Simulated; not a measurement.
**One crystal, many levels of theory: Sb2S3 (Stibnite)**

What gap does each level of theory give for Sb2S3 (Stibnite), and in what time?

Main program and level: unnamed code; density functionals, hybrids and G0W0, plane waves, PAW.

**The experiments to reproduce.**

- Gap 1.7 eV: optical absorption onset; optical absorption; bulk crystal (130 nm flake exfoliated from a vapor-transport-grown single crystal) (“Ultrafast self-trapping of photoexcited carriers sets the upper limit on antimony trisulfide photovoltaic devices”, 2019, pmc:6778121).

- Gap 1.71 ± 0.03 eV: optical gap, Tauc plot assuming direct allowed transition; UV-vis reflectance, Kubelka-Munk and Tauc plot; powder (crystalline rods about 5.4 um long and 1 um wide, hot-injection synthesis at 150 C for 30 h, dispersed in isop) (“Revealing the formation mechanism and band gap tuning of Sb2S3 nanoparticles”, 2021, pmc:8450970).

- Gap 1.65 eV: optical absorption onset; optical absorption; film (160 nm hydrothermal polycrystalline film on CdS/FTO) (“Ultrafast self-trapping of photoexcited carriers sets the upper limit on antimony trisulfide photovoltaic devices”, 2019, pmc:6778121).

- Gap 1.73 eV: optical gap; UV-visible absorption, Kubelka-Munk analysis; bulk crystal (natural single crystal) (“Phase transition mechanism and bandgap engineering of Sb2S3 at gigapascal pressures”, 2021, pmc:9814834).

This is a report of a sequence of runs, with most program output left out.

In doubt: masses and optical values from hybrid runs of this build are listed as unsure (step 10), which bears on the screening that GW takes from such a start.

## (1) The structure

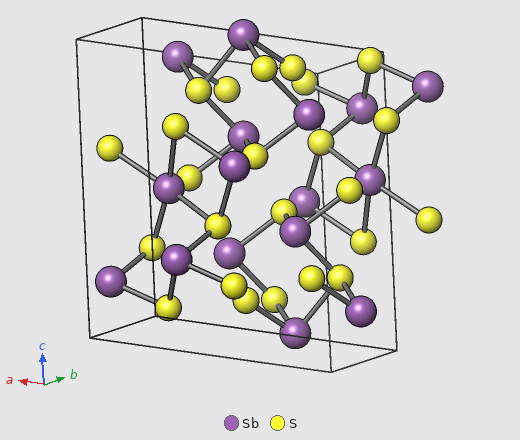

Start, viewed from a free direction; antimony purple, sulfur yellow. 1×2×1 cells are drawn.

The cell and positions come from the Crystallography Open Database and are kept as given unless a step says otherwise. Spin-orbit coupling is left out unless a step names it. The default PAW set here is soft_2. Its files were made with PBE.

## (2) LDA on the 2×6×2 mesh

This step: DFT, LDA, plane waves, PAW.

input.yaml reads:

```yaml
crystal:
  lattice:
    - [11.311, 0.0, 0.0]
    - [0.0, 3.8389, 0.0]
    - [0.0, 0.0, 11.223]
  atoms:
    - { symbol: Sb, position: [0.47061, 0.25, 0.32595] }
    - { symbol: Sb, position: [0.02939, 0.75, 0.82595] }
    - { symbol: Sb, position: [0.97061, 0.25, 0.17405] }
    - { symbol: Sb, position: [0.52939, 0.75, 0.67405] }
    - { symbol: Sb, position: [0.35059, 0.75, 0.03602] }
    - { symbol: Sb, position: [0.14941, 0.25, 0.53602] }
    - { symbol: Sb, position: [0.85059, 0.75, 0.46398] }
    - { symbol: Sb, position: [0.64941, 0.25, 0.96398] }
    - { symbol: S, position: [0.29214, 0.25, 0.19181] }
    - { symbol: S, position: [0.20786, 0.75, 0.69181] }
    - { symbol: S, position: [0.79214, 0.25, 0.30819] }
    - { symbol: S, position: [0.70786, 0.75, 0.80819] }
    - { symbol: S, position: [0.5498, 0.75, 0.123] }
    - { symbol: S, position: [0.9502, 0.25, 0.623] }
    - { symbol: S, position: [0.0498, 0.75, 0.377] }
    - { symbol: S, position: [0.4502, 0.25, 0.877] }
    - { symbol: S, position: [0.3751, 0.75, 0.4389] }
    - { symbol: S, position: [0.1249, 0.25, 0.9389] }
    - { symbol: S, position: [0.8751, 0.75, 0.0611] }
    - { symbol: S, position: [0.6249, 0.25, 0.5611] }
kpoints:
  mp_grid: { grid: [2, 6, 2] }
  band_path:
    path:
      - [0.0, 0.0, 0.0]
      - [0.5, 0.0, 0.0]
      - [0.5, 0.5, 0.0]
      - [0.0, 0.5, 0.0]
      - [0.0, 0.0, 0.5]
      - [0.5, 0.0, 0.5]
      - [0.5, 0.5, 0.5]
      - [0.0, 0.5, 0.5]
      - [0.0, 0.0, 0.4166666667]
    npoints: 1
hamiltonian:
  xc: lda
scf:
  occupations: { method: fixed }
  n_extra_bands: 10
output:
  eigenvalues: true
```

Run with:

```
$ dft run input.yaml --threads 32 --pin off --max-ram 129024MiB --backend cuda --events-out ev --progress --plain --runs-dir out --devices 1 --max-vram 157GiB  # rebuilt from the run's record
```

Run time: 1.7 s. Hardware: 1 × NVIDIA GB200 with 32 threads of Arm Neoverse V2, shared host; peak memory 1.2 GiB; 5.8 s of CPU time.

Numbers from this step:

| Quantity | Value |
| --- | --- |
| gap | 1.211 eV |
| valence top at | Γ |
| conduction bottom at | k = (0.000, 0.000, 0.417) |
| least direct gap | 1.273 eV |

Over mesh and listed points the gap is 1.211 eV, from k = Γ to k = (0.000, 0.000, 0.417). The least direct gap found is 1.273 eV, at k = (0.000, 0.000, 0.417). On the 2×6×2 mesh alone the same run gives 1.216 eV, so that mesh misses an edge of LDA: 1.216 − 1.211 = +0.005 eV.

## (3) PBEsol on the 2×6×2 mesh

This step: DFT, PBEsol, plane waves, PAW.

Changes to input.yaml since step 2:

```diff
@@ -41,3 +41,3 @@
 hamiltonian:
-  xc: lda
+  xc: pbesol
 scf:
```

It took 1.8 s on 1 × NVIDIA GB200 with 32 threads; peak memory 1.2 GiB.

Numbers from this step:

| Quantity | Value |
| --- | --- |
| gap | 1.234 eV |
| valence top at | Γ |
| conduction bottom at | k = (0.000, 0.000, 0.417) |
| least direct gap | 1.312 eV |

Over mesh and listed points the gap is 1.234 eV, from k = Γ to k = (0.000, 0.000, 0.417). The least direct gap found is 1.312 eV, at k = (0.000, 0.000, 0.417). On the 2×6×2 mesh alone the same run gives 1.236 eV, so that mesh misses an edge of PBEsol: 1.236 − 1.234 = +0.002 eV. PBEsol against LDA: 1.234 − 1.211 = +0.023 eV, with the same mesh, files and cutoff, and both edges at the same k points.

## (4) PBE on the 2×6×2 mesh

Levels along a band path and on the mesh show where this functional puts the band edges.

This step: DFT, PBE, plane waves, PAW.

Changes to input.yaml since step 3:

```diff
@@ -30,16 +30,11 @@
     path:
-      - [0.0, 0.0, 0.0]
-      - [0.5, 0.0, 0.0]
-      - [0.5, 0.5, 0.0]
-      - [0.0, 0.5, 0.0]
-      - [0.0, 0.0, 0.5]
-      - [0.5, 0.0, 0.5]
-      - [0.5, 0.5, 0.5]
-      - [0.0, 0.5, 0.5]
-      - [0.0, 0.0, 0.4166666667]
-    npoints: 1
+      - [[0.0, 0.0, 0.0], [0.5, 0.0, 0.0], [0.5, 0.5, 0.0], [0.0, 0.5, 0.0], [0.0, 0.0, 0.0], [0.0, 0.0, 0.5], [0.5, 0.0, 0.5], [0.5, 0.5, 0.5], [0.0, 0.5, 0.5], [0.0, 0.0, 0.5]]
+      - [[0.5, 0.0, 0.0], [0.5, 0.0, 0.5]]
+      - [[0.0, 0.5, 0.0], [0.0, 0.5, 0.5]]
+      - [[0.5, 0.5, 0.0], [0.5, 0.5, 0.5]]
+    npoints: 6
 hamiltonian:
-  xc: pbesol
+  xc: pbe
 scf:
-  occupations: { method: fixed }
+  occupations: { method: fermi_dirac, width: 0.02 }
   n_extra_bands: 10
```

It took 2.3 s on 1 × NVIDIA GB200 with 32 threads; peak memory 1.2 GiB.

This step gave:

* gap: 1.305 eV
* valence top at: Γ
* conduction bottom at: k = (0.000, 0.000, 0.417)
* least direct gap: 1.393 eV

Over mesh and path the gap is 1.305 eV, from k = Γ to k = (0.000, 0.000, 0.417). The least direct gap found is 1.393 eV, at k = (0.000, 0.000, 0.417). PBE against PBEsol: 1.305 − 1.234 = +0.071 eV, with the same mesh, files and cutoff, and both edges at the same k points.

## (5) PBE+SOC on the 2×6×2 mesh

This run has two-component orbitals with spin-orbit coupling.

This step: DFT, PBE with spin-orbit coupling, plane waves, PAW.

input.yaml, the sections that differ from step 4:

```yaml
kpoints:
  mp_grid: { grid: [2, 6, 2] }
  band_path:
    path:
      - [0.0, 0.0, 0.0]
      - [0.5, 0.0, 0.0]
      - [0.5, 0.5, 0.0]
      - [0.0, 0.5, 0.0]
      - [0.0, 0.0, 0.5]
      - [0.5, 0.0, 0.5]
      - [0.5, 0.5, 0.5]
      - [0.0, 0.5, 0.5]
      - [0.0, 0.0, 0.4166666667]
    npoints: 1
scf:
  occupations: { method: fixed }
  n_extra_bands: 20
magnetization:
  noncollinear: true
  spin_orbit: true
# crystal, hamiltonian, output: as in step 4
```

It took 3.2 s on 1 × NVIDIA GB200 with 32 threads; peak memory 2.2 GiB; 22 s of CPU time.

This step gave:

```yaml
gap: 1.247 eV
valence_top_at: Γ
conduction_bottom_at: k = (0.000, 0.000, 0.417)
least_direct_gap: 1.312 eV
```

Over mesh and listed points the gap is 1.247 eV, from k = Γ to k = (0.000, 0.000, 0.417). The least direct gap found is 1.312 eV, at k = Γ. On the 2×6×2 mesh alone the same run gives 1.265 eV, so that mesh misses an edge of PBE+SOC: 1.265 − 1.247 = +0.018 eV. PBE+SOC against PBE: 1.247 − 1.305 = −0.058 eV, with the same mesh, set of files (read in its fully relativistic form for the spin-orbit run) and cutoff, and both edges at the same k points. The spin-orbit run sees mesh and listed points alone, so its gap is an upper bound: the coupling can move an edge off these points, and the change over the zone, its sign included where it is small, is not known.

## (6) HSE06 on the 2×4×2 mesh

HSE06 mixes in a quarter of exact exchange at short range.

This step: DFT, HSE06, plane waves, PAW.

Changes to input.yaml since step 5:

```diff
@@ -27,3 +27,3 @@
 kpoints:
-  mp_grid: { grid: [2, 6, 2] }
+  mp_grid: { grid: [2, 4, 2] }
   band_path:
@@ -41,9 +41,6 @@
 hamiltonian:
-  xc: pbe
+  xc: hse06
 scf:
   occupations: { method: fixed }
-  n_extra_bands: 20
-magnetization:
-  noncollinear: true
-  spin_orbit: true
+  n_extra_bands: 10
 output:
```

Elapsed: 15 s, on 1 × NVIDIA GB200 with 32 threads; peak memory 3.2 GiB; 4.1 min of CPU time.

Numbers from this step:

```
gap                     : 1.816 eV
valence top at          : Γ
conduction bottom at    : Z
least direct gap        : 1.899 eV
exact-exchange fraction : 0.25
```

Over mesh and listed points the gap is 1.816 eV, from k = Γ to k = (0.000, 0.000, 0.500). The least direct gap found is 1.899 eV, at k = Γ. HSE06 against PBE: 1.816 − 1.305 = +0.511 eV. The runs also differ in mesh (2×6×2 and 2×4×2), and the conduction bottom lies at another k point, so how much of this comes from the functional alone is not known.

## (7) PBE0 on the 2×4×2 mesh

PBE0 mixes in a quarter of exact exchange at all distances.

This step: DFT, PBE0, plane waves, PAW.

Changes to input.yaml since step 6:

```diff
@@ -41,3 +41,3 @@
 hamiltonian:
-  xc: hse06
+  xc: pbe0
 scf:
```

The job ended after 16 s (1 × NVIDIA GB200 with 32 threads; peak memory 3.2 GiB).

This step gave:

- gap: 2.434 eV
- valence top at: Γ
- conduction bottom at: Z
- least direct gap: 2.513 eV
- exact-exchange fraction: 0.25

Over mesh and listed points the gap is 2.434 eV, from k = Γ to k = (0.000, 0.000, 0.500). The least direct gap found is 2.513 eV, at k = Γ. PBE0 against HSE06: 2.434 − 1.816 = +0.618 eV, with the same mesh, files and cutoff, and both edges at the same k points.

## (8) DDH-PBE0 on the 2×4×2 mesh

The input asks for a share of exact exchange of one over the crystal's ε∞, which the program works out first.

This step: DFT, dielectric-dependent PBE0 (fraction 1/eps_inf of PBE), plane waves, PAW.

Changes to input.yaml since step 7:

```diff
@@ -26,2 +26,3 @@
     - { symbol: S, position: [0.6249, 0.25, 0.5611] }
+  host: atoms
 kpoints:
@@ -41,3 +42,6 @@
 hamiltonian:
-  xc: pbe0
+  xc:
+    exchange: pbe
+    correlation: pbe
+    exx: { coeff: inverse_dielectric }
 scf:
```

It took 23 s on 1 × NVIDIA GB200 with 32 threads; peak memory 5.9 GiB; 5.8 min of CPU time.

This step gave:

```
gap                     : 1.648 eV
valence top at          : Γ
conduction bottom at    : k = (0.000, 0.000, 0.417)
least direct gap        : 1.742 eV
exact-exchange fraction : 0.07900
```

Over mesh and listed points the gap is 1.648 eV, from k = Γ to k = (0.000, 0.000, 0.417). The least direct gap found is 1.742 eV, at k = Γ. DDH-PBE0 against PBE0: 1.648 − 2.434 = −0.786 eV. Mesh, set of files and cutoff are the same, but the conduction bottom lies at another k point, so this need not be the shift of one pair of states.

## (9) G0W0@PBE, 2×4×2 mesh, 1454 empty bands, screening to 120 eV

G0W0 replaces the xc potential by a self-energy built once from the orbitals of the start. Levels are corrected in the window of bands that the input names, at points of the mesh.

This step: G0W0 on PBE, plane waves, PAW.

Changes to input.yaml since step 8:

```diff
@@ -26,26 +26,13 @@
     - { symbol: S, position: [0.6249, 0.25, 0.5611] }
-  host: atoms
 kpoints:
   mp_grid: { grid: [2, 4, 2] }
-  band_path:
-    path:
-      - [0.0, 0.0, 0.0]
-      - [0.5, 0.0, 0.0]
-      - [0.5, 0.5, 0.0]
-      - [0.0, 0.5, 0.0]
-      - [0.0, 0.0, 0.5]
-      - [0.5, 0.0, 0.5]
-      - [0.5, 0.5, 0.5]
-      - [0.0, 0.5, 0.5]
-      - [0.0, 0.0, 0.4166666667]
-    npoints: 1
 hamiltonian:
-  xc:
-    exchange: pbe
-    correlation: pbe
-    exx: { coeff: inverse_dielectric }
+  xc: pbe
 scf:
   occupations: { method: fixed }
-  n_extra_bands: 10
-output:
-  eigenvalues: true
+gw:
+  n_empty_bands: 1454
+  ecut_chi: 120.0
+  qp_bands: [v2, c2]
+  qp_kpoints: band_edges
+  screening: { model: contour_deformation }
```

The job ended after 70 s (1 × NVIDIA GB200 with 32 threads; peak memory 8.4 GiB; 3.6 min of CPU time).

This step gave:

| Item | Value |
| --- | --- |
| bands summed | 1550 |
| RPA ε∞ on this mesh (eigenvalues) | 8.706, 13.04, 13.33 |
| plane waves in the screening matrix | 1471 |
| G0W0 gap over the corrected points | 1.666 eV |
| k of the valence top | 0, 0, 0 |
| k of the conduction bottom | 0, 0, -0.5 |
| starting gap on the mesh | 1.310 eV |
| Z at the valence top | 0.7464 |
| Z at the conduction bottom | 0.7693 |
| least direct G0W0 gap over the corrected points | 1.708 eV |

Over all 12 irreducible mesh points the G0W0 gap is 1.666 eV, from k = Γ to k = (0.000, 0.000, -0.500). The PBE gap of this run on the mesh is 1.310 eV. The two states that bound the G0W0 gap lie that far apart at the start, so the correction of the gap is 1.666 − 1.310 = +0.356 eV.

## (10) G0W0@HSE06, 2×4×2 mesh, 676 empty bands, screening to 72 eV

This step: G0W0 on HSE06, plane waves, PAW.

Changes to input.yaml since step 9:

```diff
@@ -29,3 +29,3 @@
 hamiltonian:
-  xc: pbe
+  xc: hse06
 scf:
@@ -33,4 +33,4 @@
 gw:
-  n_empty_bands: 1454
-  ecut_chi: 120.0
+  n_empty_bands: 676
+  ecut_chi: 72
   qp_bands: [v2, c2]
```

It took 97 s on 1 × NVIDIA GB200 with 32 threads; peak memory 5.3 GiB.

This step gave:

| Item | Value |
| --- | --- |
| bands summed | 772 |
| RPA ε∞ on this mesh (eigenvalues) | 6.701, 9.694, 10.10 |
| plane waves in the screening matrix | 693 |
| G0W0 gap over the corrected points | 1.847 eV |
| k of the valence top | 0, 0, 0 |
| k of the conduction bottom | 0, 0, -0.5 |
| starting gap on the mesh | 1.816 eV |
| Z at the valence top | 0.7793 |
| Z at the conduction bottom | 0.7970 |
| least direct G0W0 gap over the corrected points | 1.870 eV |

Over 9 of 12 irreducible mesh points the G0W0 gap is 1.847 eV, from k = Γ to k = (0.000, 0.000, -0.500). The HSE06 gap of this run on the mesh is 1.816 eV. The two states that bound the G0W0 gap lie that far apart at the start, so the correction of the gap is 1.847 − 1.816 = +0.031 eV. G0W0@HSE06 against G0W0@PBE with 772 bands (a further run, in the table below): 1.847 − 1.608 = +0.239 eV, with the same mesh, files and cutoffs, and both edges at the same k points.

## (11) G0W0@PBEsol, 2×4×2 mesh, 676 empty bands, screening to 72 eV

This step: G0W0 on PBEsol, plane waves, PAW.

Changes to input.yaml since step 10:

```diff
@@ -29,3 +29,3 @@
 hamiltonian:
-  xc: hse06
+  xc: pbesol
 scf:
```

Wall time 26 s (1 × NVIDIA GB200 with 32 threads); peak memory 4.1 GiB.

Numbers from this step:

```yaml
bands_summed: 772
rpa_eps_infinity_on_this_mesh_eigenvalues: 9.225, 13.79, 14.03
plane_waves_in_the_screening_matrix: 693
g0w0_gap_over_the_corrected_points: 1.600 eV
k_of_the_valence_top: 0, 0, 0
k_of_the_conduction_bottom: 0, 0, -0.5
starting_gap_on_the_mesh: 1.241 eV
z_at_the_valence_top: 0.7491
z_at_the_conduction_bottom: 0.7703
least_direct_g0w0_gap_over_the_corrected_points: 1.632 eV
```

Over all 12 irreducible mesh points the G0W0 gap is 1.600 eV, from k = Γ to k = (0.000, 0.000, -0.500). The PBEsol gap of this run on the mesh is 1.241 eV. The two states that bound the G0W0 gap lie that far apart at the start, so the correction of the gap is 1.600 − 1.241 = +0.359 eV. G0W0@PBEsol against G0W0@HSE06 with 772 bands: 1.600 − 1.847 = −0.247 eV, with the same mesh, files and cutoffs, and both edges at the same k points.

[end of part 1 of 2]

[Paths, hosts, dates, memory and timing lines, banners, echoed tables and standing remarks are left out of the program output.]

[Logs are printed without paths, hosts, clocks, repeated set-up lines and the standing remarks that a program may print on its own settings, such as how far it seeks lower states.]

[Runs of the session that timed out or met a known fault of the program may be left out.]

[Cells called generated may have been cut or substituted from an entry of the Crystallography Open Database or the Materials Project.]

[Hosts, paths, dates, database ids (printed as entryN), source tags and the programs' standing remarks are cut or masked in the printed files.]

[Where an RPA ε∞ is given, it is that of the G0W0 mesh and is not shown converged in it. Names of k-points follow the symmetry that the program found, which can be lower than the space group named. Band edges on a path are those of the sampled points; other points can move an edge, and change direct to indirect where valleys lie close.]

[Hybrid gaps are those of their k-mesh and are not shown converged in it.]
